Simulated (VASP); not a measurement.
# The crystal structure of NiAgO₂

NiAgO₂ (space group P6₃/mmc, No. 194); a = 2.925 Å and c = 12.217 Å. The picture shows the structure after relaxing cell and atoms with r²SCAN in VASP.

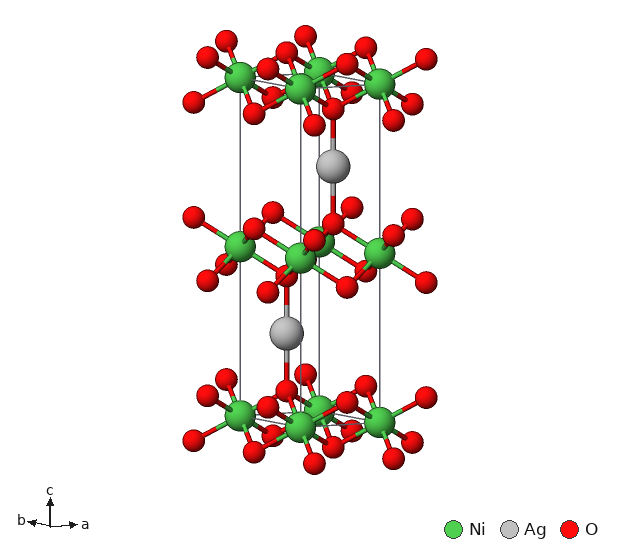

The frame is the conventional cell. Atoms beyond the cell are drawn where they complete the neighbours of those inside.

Around each Ni lie six O, at the corners of a distorted octahedron, 1.95 Å away. Each Ag has two O neighbours, 2.08 Å away, in a straight line. The NiO₆ octahedra share edges with one another. Each O is bound to one Ag and three Ni. The bonds link all atoms into one three-dimensional net.

The conventional cell holds 2 formula units in 90.5 Å³, which makes a density of 7.29 g/cm³.

Run time: 5.9 min on 8 MPI ranks of Intel Xeon 6975P-C (Granite Rapids), shared host (VASP, cell relaxation, r2SCAN, spin-polarised, NiAgO2, 8 atoms, k-mesh 10×10×3, cutoff 560 eV).
